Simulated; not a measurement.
**Run report: Al₇In₈Sb₁₆ (charge −1), geometry relaxation (part 1 of 3)**

The run: geometry relaxation of Al₇In₈Sb₁₆ (defect cell, 31 atoms in the cell, total charge −1). Method and program: DFT PBE, scalar-relativistic, plane waves, PAW, spin-polarised.

The structure derives from a Materials Project entry. It belongs to a series of runs on one base structure; here: Al vacancy (site a), charge -1, atoms relaxed at the host's cell, started again with a moment of 2 μB.

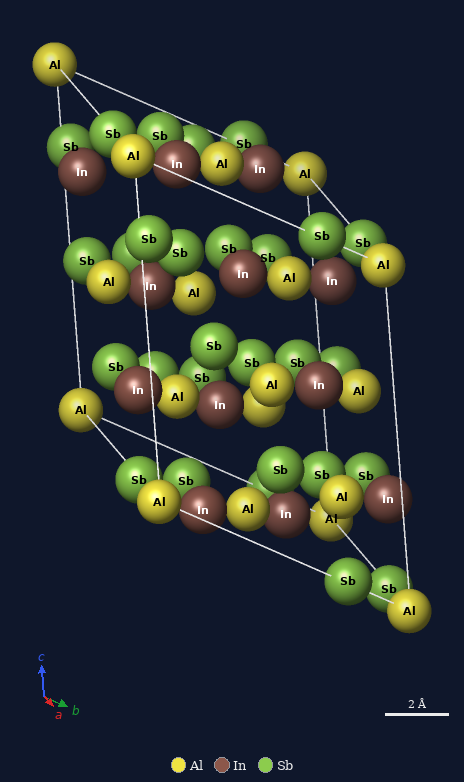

The starting structure (spheres-only view of the cell of the calculation, seen slightly off an axis). An atom can appear more than once, as a periodic image.

Input file:
```yaml
crystal:
  lattice:
    - [-9.076637343, 0.0, 6.4307108725]
    - [0.0, 9.076637343, -6.4307108725]
    - [0.0, -9.076637343, -6.4307108725]
  atoms:
    - { symbol: Al, position: [0.0003524329, -0.0054508304, 0.9972477777] }
    - { symbol: Al, position: [0.0002612891, 0.4975932105, 0.4944227974] }
    - { symbol: Al, position: [0.0004134218, 0.7503583839, 0.2500759184] }
    - { symbol: Al, position: [0.5032560019, 0.505857363, 0.005627722] }
    - { symbol: Al, position: [0.5004036619, 0.7503449314, 0.7500774194] }
    - { symbol: Al, position: [0.5002864412, 0.2502686512, 0.2499794449] }
    - { symbol: Al, position: [0.4973700881, 0.0029309354, 0.5025910174] }
    - { symbol: In, position: [0.2506973565, 0.7377008207, -0.0032734118] }
    - { symbol: In, position: [0.2507635611, 0.4970843093, 0.2376612712] }
    - { symbol: In, position: [0.2411055197, 0.0034840603, 0.7536210409] }
    - { symbol: In, position: [0.2409384777, 0.2539044636, 0.5032983498] }
    - { symbol: In, position: [0.7597902976, 0.013318742, 0.2626510821] }
    - { symbol: In, position: [0.7501152423, 0.2467093656, -0.0129025882] }
    - { symbol: In, position: [0.7597867992, 0.7629705465, 0.5129725911] }
    - { symbol: In, position: [0.7499436755, 0.4872822909, 0.7463502163] }
    - { symbol: Sb, position: [0.0003168964, 0.7518929768, 0.0059770586] }
    - { symbol: Sb, position: [0.0003907672, 0.5063186668, 0.251779774] }
    - { symbol: Sb, position: [0.0005321061, 0.0345247095, 0.7704223471], spin: 0.5 }
    - { symbol: Sb, position: [0.0003328043, 0.2706983847, 0.534325433], spin: 0.5 }
    - { symbol: Sb, position: [0.4978933095, 0.0062066323, 0.257900551] }
    - { symbol: Sb, position: [0.502880075, 0.2606452736, 0.0083653799] }
    - { symbol: Sb, position: [0.4980044758, 0.7583268195, 0.5060319872] }
    - { symbol: Sb, position: [0.5027946209, 0.5086486245, 0.7604010229] }
    - { symbol: Sb, position: [0.2483208632, 0.7423089779, 0.7395919972] }
    - { symbol: Sb, position: [0.2365862996, 0.4661542793, 0.9661043451], spin: 0.5 }
    - { symbol: Sb, position: [0.2460906974, 0.9943505194, 0.4940726854] }
    - { symbol: Sb, position: [0.2482578712, 0.2398498527, 0.2420919006] }
    - { symbol: Sb, position: [0.7524595413, 0.9919633197, 0.9941524269] }
    - { symbol: Sb, position: [0.7641097921, 0.229853894, 0.729576168], spin: 0.5 }
    - { symbol: Sb, position: [0.7546633993, 0.7486147967, 0.2482879721] }
    - { symbol: Sb, position: [0.7522891842, 0.4943929351, 0.491594088] }
  host:
    lattice:
      - [4.5383186715, 0.0, 0.0]
      - [0.0, 4.5383186715, 0.0]
      - [0.0, 0.0, 6.4307108725]
    atoms:
      - { symbol: Al, position: [0.0, 0.0, 0.0] }
      - { symbol: In, position: [0.5, 0.5, 0.5] }
      - { symbol: Sb, position: [0.0, 0.5, 0.2323865338] }
      - { symbol: Sb, position: [0.5, 0.0, 0.7676134662] }
total_charge: -1
basis:
  ecutwfc: 420
  xc_grid: 2
kpoints:
  mp_grid: { grid: [2, 2, 2], shift: [0.5, 0.5, 0.5] }
hamiltonian:
  xc: pbe
scf:
  occupations: { method: gaussian, width: 0.02 }
output:
  forces: true
  stress: false
  eigenvalues: true
  populations: true
  charged_corrections:
    defect_position: [0.0, 0.25, 0.75]
    epsilon: [[18.0148, 0.0, 0.0], [0.0, 18.0148, 0.0], [0.0, 0.0, 16.9512]]
  write_density: true
  write_potential: true
  elf: true
  volumetric_format: npy
magnetization:
  spin_polarized: true
relax:
  adjacent_minimum: "off"
  f_tol: 0.025
  max_steps: 45
```

Launched with:
```bash
dft run input.yaml --threads 4 --pin off --max-ram 10240MiB --backend cpu --events-out ev --progress --plain --runs-dir out
```

What the program printed:
```
Engine: dft, x86_64-unknown-linux-gnu
Pseudopotentials: kind: paw
Pseudopotential: Al, paw, valence charge 3, recommended cutoff 420 eV (normal), Al.paw
Pseudopotential: In, paw, valence charge 13, recommended cutoff 420 eV (normal), In.paw
Pseudopotential: Sb, paw, valence charge 15, recommended cutoff 420 eV (normal), Sb.paw
Functional definition: PBE
  parameter kappa = 0.804
  parameter beta = 0.06672455060314922
  exchange = pbe_x(kappa = kappa, mu = beta*pi^2/3)
  correlation = pbe_c(beta = beta)
Crystal: 31 atoms, lattice volume = 1059.593 Å³
Basis set: ecut = 420 eV, 20833 PW (Γ), exchange–correlation on 150×150×150 points (8 copies of the dense FFT grid, shifted against one another)
Bands: 221, of which v1, the nominal top of the filled ones, is band 183 counted from 1 (182 counted from 0)
Symmetry: 1 space group operations
Space group: P1 (ITA 1), of the structure as read, at distance tolerance 1.0e-4 Å
Magnetic group: BNS 1.1 (UNI 1), of the structure as read, at distance tolerance 1.0e-4 Å
k-points: 4 of 8 (time reversal used)
Non-local potential: Al, projectors of the file, l = 0: 2, l = 1: 2, l = 2: 1
Non-local potential: In, projectors of the file, l = 0: 2, l = 1: 2, l = 2: 2, l = 3: 2
Non-local potential: Sb, projectors of the file, l = 0: 2, l = 1: 2, l = 2: 2, l = 3: 2
PAW form: soft (Blöchl's): semilocal exchange-correlation on the pseudo side does not see the compensation charge
PAW one-centre angular grid: Al, 110 points (default); XC on 64 Gauss nodes
PAW one-centre angular grid: In, 590 points (default); XC on 64 Gauss nodes
PAW one-centre angular grid: Sb, 590 points (default); XC on 64 Gauss nodes
Initial density: superposition of atomic densities (chi_scale 0.1, normalization cell)
Starting moments: Σ|m| = 2 μB on 4 of 31 sites
Initial wavefunctions: pseudopotential atomic-orbital guess
Functional: x = pbe(κ = 0.804, μ = 0.2195149727645171), c = pbe(β = 0.06672455060314922)
iter 1 solved again at ethr=1.95e-3 eV; its pass at ethr=3.10e-3 eV (dr2=7.14e0 eV) is discarded
SCF iter   1: F=—  HF=-152294.142127 eV  |F-HF|=—  |Δ(HF+E_count)|=         —  Δρ=1.51e-2 (↑1.51e-2 ↓1.37e-2)  dr2=7.15e0  dr2_m=7.43e-1  M=0.500 μB ∫|m|=0.533 μB  β_m=0.30  ethr=1.95e-3  ⟨swp⟩=2.0  Hψ=9107  notcnv=0
preconditioner: auto → Resta (q_TF=auto, 2.285 Å⁻¹)  ε∞=3.4  [insulator: Δε(μ)=0.043 eV  Ē_g=10.676 eV  σ=0.020 eV  W_gap=0.87  n_scr=200 (ndim 8)  ℏωp=16.4 eV  f_vac=0.002  D(μ)=8.93/eV (n_scr^D=42)  ε∞_Penn≈3.4]
spin=Collinear: Resta preconditioning applied to the charge; magnetization (m = ρ↑ − ρ↓) channel mixes plain (no charge-response kernel on spin).
SCF iter   2: F=—  HF=-152293.349541 eV  |F-HF|=—  |Δ(HF+E_count)|=   7.93e-1  Δρ=1.09e-2 (↑1.09e-2 ↓1.01e-2)  dr2=3.46e0  dr2_m=3.70e-1  M=0.499 μB ∫|m|=0.524 μB  β_m=0.30  ethr=1.95e-3  ⟨swp⟩=2.8  Hψ=2070  notcnv=0
SCF iter   3: F=—  HF=-152293.025922 eV  |F-HF|=—  |Δ(HF+E_count)|=   3.24e-1  Δρ=5.49e-3 (↑5.13e-3 ↓5.49e-3)  dr2=4.52e-1  dr2_m=1.84e-1  M=0.499 μB ∫|m|=0.517 μB  β_m=0.30  ethr=9.45e-4  ⟨swp⟩=3.5  Hψ=3145  notcnv=0  defer=62
SCF iter   4: F=—  HF=-152292.999191 eV  |F-HF|=—  |Δ(HF+E_count)|=   2.67e-2  Δρ=3.20e-3 (↑3.15e-3 ↓3.20e-3)  dr2=3.51e-2  dr2_m=9.19e-2  M=0.498 μB ∫|m|=0.513 μB  β_m=0.30  ethr=1.23e-4  ⟨swp⟩=3.0  Hψ=2853  notcnv=0  defer=240
SCF iter   5: F=—  HF=-152293.010247 eV  |F-HF|=—  |Δ(HF+E_count)|=   1.11e-2  Δρ=2.29e-3 (↑2.18e-3 ↓2.29e-3)  dr2=1.22e-2  dr2_m=4.59e-2  M=0.496 μB ∫|m|=0.510 μB  β_m=0.30  ethr=9.58e-6  ⟨swp⟩=2.5  Hψ=2346  notcnv=0  defer=240
SCF iter   6: F=—  HF=-152293.024524 eV  |F-HF|=—  |Δ(HF+E_count)|=   1.43e-2  Δρ=1.55e-3 (↑1.55e-3 ↓1.54e-3)  dr2=1.73e-3  dr2_m=2.29e-2  M=0.494 μB ∫|m|=0.507 μB  β_m=0.30  ethr=3.32e-6  ⟨swp⟩=2.4  Hψ=2398  notcnv=0  defer=240
SCF iter   7: F=—  HF=-152293.028544 eV  |F-HF|=—  |Δ(HF+E_count)|=   4.02e-3  Δρ=1.10e-3 (↑1.10e-3 ↓1.08e-3)  dr2=3.56e-4  dr2_m=1.14e-2  M=0.493 μB ∫|m|=0.505 μB  β_m=0.30  ethr=4.73e-7  ⟨swp⟩=2.0  Hψ=2034  notcnv=0  defer=240
Mixer restart at iter 7: flushing history
spin-set hold released at iteration 7 (site moments contracting): the magnetisation degrees of freedom join the quasi-Newton model from the next iteration; the mixer history was flushed
SCF iter   8: F=—  HF=-152293.029626 eV  |F-HF|=—  |Δ(HF+E_count)|=   1.08e-3  Δρ=7.79e-4 (↑7.79e-4 ↓7.62e-4)  dr2=2.11e-4  dr2_m=5.72e-3  M=0.491 μB ∫|m|=0.503 μB  β_m=0.65  ethr=9.72e-8  ⟨swp⟩=2.0  Hψ=1909  notcnv=0  defer=240
SCF iter   9: F=—  HF=-152293.030979 eV  |F-HF|=—  |Δ(HF+E_count)|=   1.35e-3  Δρ=2.22e-5 (↑2.22e-5 ↓2.09e-5)  dr2=1.50e-5  dr2_m=2.68e-6  M=0.486 μB ∫|m|=0.497 μB  β_m=0.82  ethr=5.77e-8  ⟨swp⟩=2.0  Hψ=2483  notcnv=0  defer=240
SCF iter  10: F=—  HF=-152293.031018 eV  |F-HF|=—  |Δ(HF+E_count)|=   3.92e-5  Δρ=1.04e-5 (↑9.71e-6 ↓1.04e-5)  dr2=4.61e-6  dr2_m=4.75e-7  M=0.485 μB ∫|m|=0.497 μB  β_m=0.91  ethr=4.10e-9  ⟨swp⟩=18.4  Hψ=15905  notcnv=0
SCF iter  11: F=-152293.031030 eV  HF=-152293.031032 eV  |F-HF|=1.76e-6  |Δ(HF+E_count)|=   1.39e-5  Δρ=3.51e-6 (↑3.51e-6 ↓3.31e-6)  dr2=2.46e-6  dr2_m=3.92e-9  M=0.485 μB ∫|m|=0.496 μB  ethr=1.26e-9  ⟨swp⟩=12.0  Hψ=12584  notcnv=0
SCF 1 converged in 11 iterations: F = -152293.031030 eV  dr2 = 2.46e-6
  greatest PAW one-centre occupation: 0.996 electrons in one spin orbital (limit 2), on the Sb atom at site 18 (counted from 0), in its partial waves of l = 2
relax step   1: F+E_penalty+E_count = -152293.03102994 eV  Δ(F+E_penalty+E_count) = +0.000e0 eV  max|allowed force component| = 4.988e-3 eV/Å  Δτ_max = 0.0000 Å  (11 SCF iters, dr2 threshold 1.56e-5 eV, accepted)
Initial density: handed on by an earlier stage of this run
Starting moments: Σ|m| = 2 μB on 4 of 31 sites; this step starts from the density that it was given
Initial wavefunctions: those handed on with the density
iter 1 solved again at ethr=6.73e-10 eV; its pass at ethr=3.10e-3 eV (dr2=2.46e-6 eV) is discarded
SCF iter   1: F=—  HF=-152293.031032 eV  |F-HF|=—  |Δ(HF+E_count)|=         —  Δρ=3.52e-6 (↑3.52e-6 ↓3.31e-6)  dr2=2.46e-6  dr2_m=3.95e-9  M=0.485 μB ∫|m|=0.496 μB  β_m=0.30  ethr=6.73e-10  ⟨swp⟩=1.0  Hψ=4144  notcnv=0
preconditioner: auto → Kerker (q_TF=auto, 2.285 Å⁻¹)  [metal: Δε(μ)=0.015 eV  Ē_g=11.048 eV  σ=0.020 eV  W_gap=0.40  n_scr=200 (ndim 8)  ℏωp=16.4 eV  f_vac=0.050  D(μ)=26.56/eV (n_scr^D=176)]
spin=Collinear: Kerker preconditioning applied to the charge; magnetization (m = ρ↑ − ρ↓) channel mixes plain (no charge-response kernel on spin).
SCF iter   2: F=—  HF=-152293.031032 eV  |F-HF|=—  |Δ(HF+E_count)|=   6.74e-8  Δρ=2.43e-6 (↑2.43e-6 ↓2.34e-6)  dr2=1.40e-6  dr2_m=1.84e-9  M=0.485 μB ∫|m|=0.496 μB  β_m=0.64  ethr=6.73e-10  ⟨swp⟩=1.0  Hψ=1530  notcnv=0
SCF iter   3: F=—  HF=-152293.031032 eV  |F-HF|=—  |Δ(HF+E_count)|=   9.08e-8  Δρ=7.76e-7 (↑7.76e-7 ↓7.71e-7)  dr2=1.27e-7  dr2_m=7.69e-11  M=0.485 μB ∫|m|=0.496 μB  β_m=0.82  ethr=3.82e-10  ⟨swp⟩=2.0  Hψ=1886  notcnv=0
SCF iter   4: F=-152293.031032 eV  HF=-152293.031032 eV  |F-HF|=6.32e-9  |Δ(HF+E_count)|=   6.96e-8  Δρ=3.50e-7 (↑3.49e-7 ↓3.50e-7)  dr2=1.49e-8  dr2_m=1.17e-11  M=0.485 μB ∫|m|=0.496 μB  ethr=2.73e-11  ⟨swp⟩=8.0  Hψ=9097  notcnv=0
SCF 2 converged in 4 iterations: F = -152293.031032 eV  dr2 = 1.49e-8
relax step   2: F+E_penalty+E_count = -152293.03103180 eV  Δ(F+E_penalty+E_count) = -1.863e-6 eV  max|allowed force component| = 4.950e-3 eV/Å  Δτ_max = 0.0000 Å  (4 SCF iters, accepted)
```

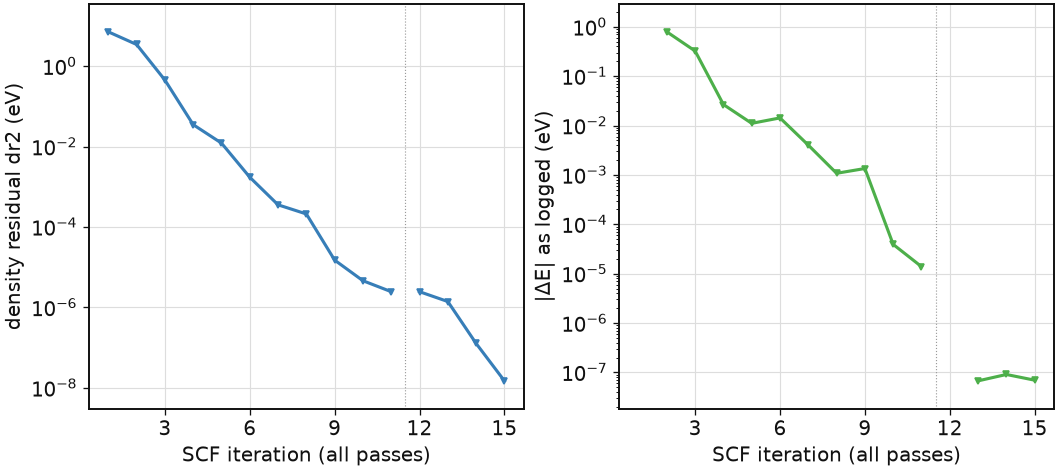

Convergence of the self-consistent field: density residual dr2 and size of the energy change against the SCF iteration. The dotted lines part the SCF passes of the relaxation: geometry steps, rejected trials and re-solves on a re-selected basis. The passes take 11 and 4 iterations.

```
SCF converged after 4 iterations
Magnetization: 0.4846 μB (183.2423 up, 182.7577 down)
Absolute magnetization: 0.4980 μB (∫|ρ↑−ρ↓|, with the PAW one-centre terms)
Spin contamination: 0.0005 ħ² per cell (⟨S²⟩ above its minimum at these occupations)
Per-site moments (μB) at R_I (Å): [(0.0028803093197422493, 1.1153519105322056), (0.0028757246616244953, 1.1153802614236055), (0.002105761852586135, 1.1221712384024594), (0.0027938260121494205, 1.1154004948455276), (0.001271827660977909, 1.1290222469100224), (0.0012459788301073535, 1.1290052919128362), (0.0028206318143509925, 1.115310196201614), (0.0028862015879248678, 1.1833694895660671), (0.002917660221739049, 1.1829640189602995), (0.0029484366234322494, 1.1830032440811808), (0.0029289291350743565, 1.183113567915345), (0.002928067429843655, 1.183089419431725), (0.0029219124909817067, 1.1831499716288982), (0.0028883587116566847, 1.1832019193083738), (0.0029461111714288338, 1.1831413838724452), (0.005069865973320531, 1.1222740909294682), (0.005069444143348182, 1.1223771197540546), (0.027087433249024562, 1.1153519105322056), (0.027098524378980575, 1.1153802614236055), (0.006009654006628007, 1.128644431915001), (0.006102451338891903, 1.1288352328449107), (0.006049806990377333, 1.1286765383093829), (0.006144644735798516, 1.1288579845632873), (0.006180201692447856, 1.1287619487797613), (0.026761727230151883, 1.1154004948455276), (0.005017816052656305, 1.1221712384024594), (0.006172735430684987, 1.1289118680862564), (0.0061936488926053156, 1.1288317730656297), (0.027012520228047954, 1.115310196201614), (0.004988247566725234, 1.1222530549646075), (0.006125010990056202, 1.128669625411864)]
Free energy (F): -152293.031032 eV
Harris-Foulkes:  -152293.031032 eV  (|F-HF|=6.32e-9)
Internal energy: -152293.025716 eV  (E = F + TS)
E sigma→0 (E₀):  -152293.028374 eV
Entropy (-TS):   -0.005315 eV (-0.171 meV/atom)
Fermi energy:    5.926150 eV
--- Per-component energies (eV) ---
  E_band       = -3997.446620
  E_kinetic    = 5401.510624
  E_local      = -42739.697812  (includes V_loc(G=0)·N_el)
  E_nonlocal   = 8815.807770
  E_hartree    = 18721.426761
  E_xc         = -4205.712278
  E_vxc        = -2523.909232  (∫ρ·V_xc dr)
  E_paw        = -109732.228791  (= ΣΔE_a)
  E_vpaw       = -10394.002985  (= ΣTr[D̂ρ^β])
  E_aug_tail   = 0.000166  (compensation charges beyond the density's cutoff)
  E_ewald      = -28554.132157
  E_smearing   = -0.005315  (= −TS)
  E_closure    = -0.000000  (closes the sum)
  E_deformation_potential = -11.516563  (in the stress; not in F)
  Σ components = -152293.031032   (vs F -152293.031032, Δ=0.00e0)
```

Cost: the PBE relaxation behind this (31 atoms in its input) took 3.8 min of wall time on 4 threads of Intel Xeon Platinum 8259CL (Skylake/Cascade Lake), with a peak memory of 4.6 GiB. The machine was shared, so the time is rough. The program was a development build.
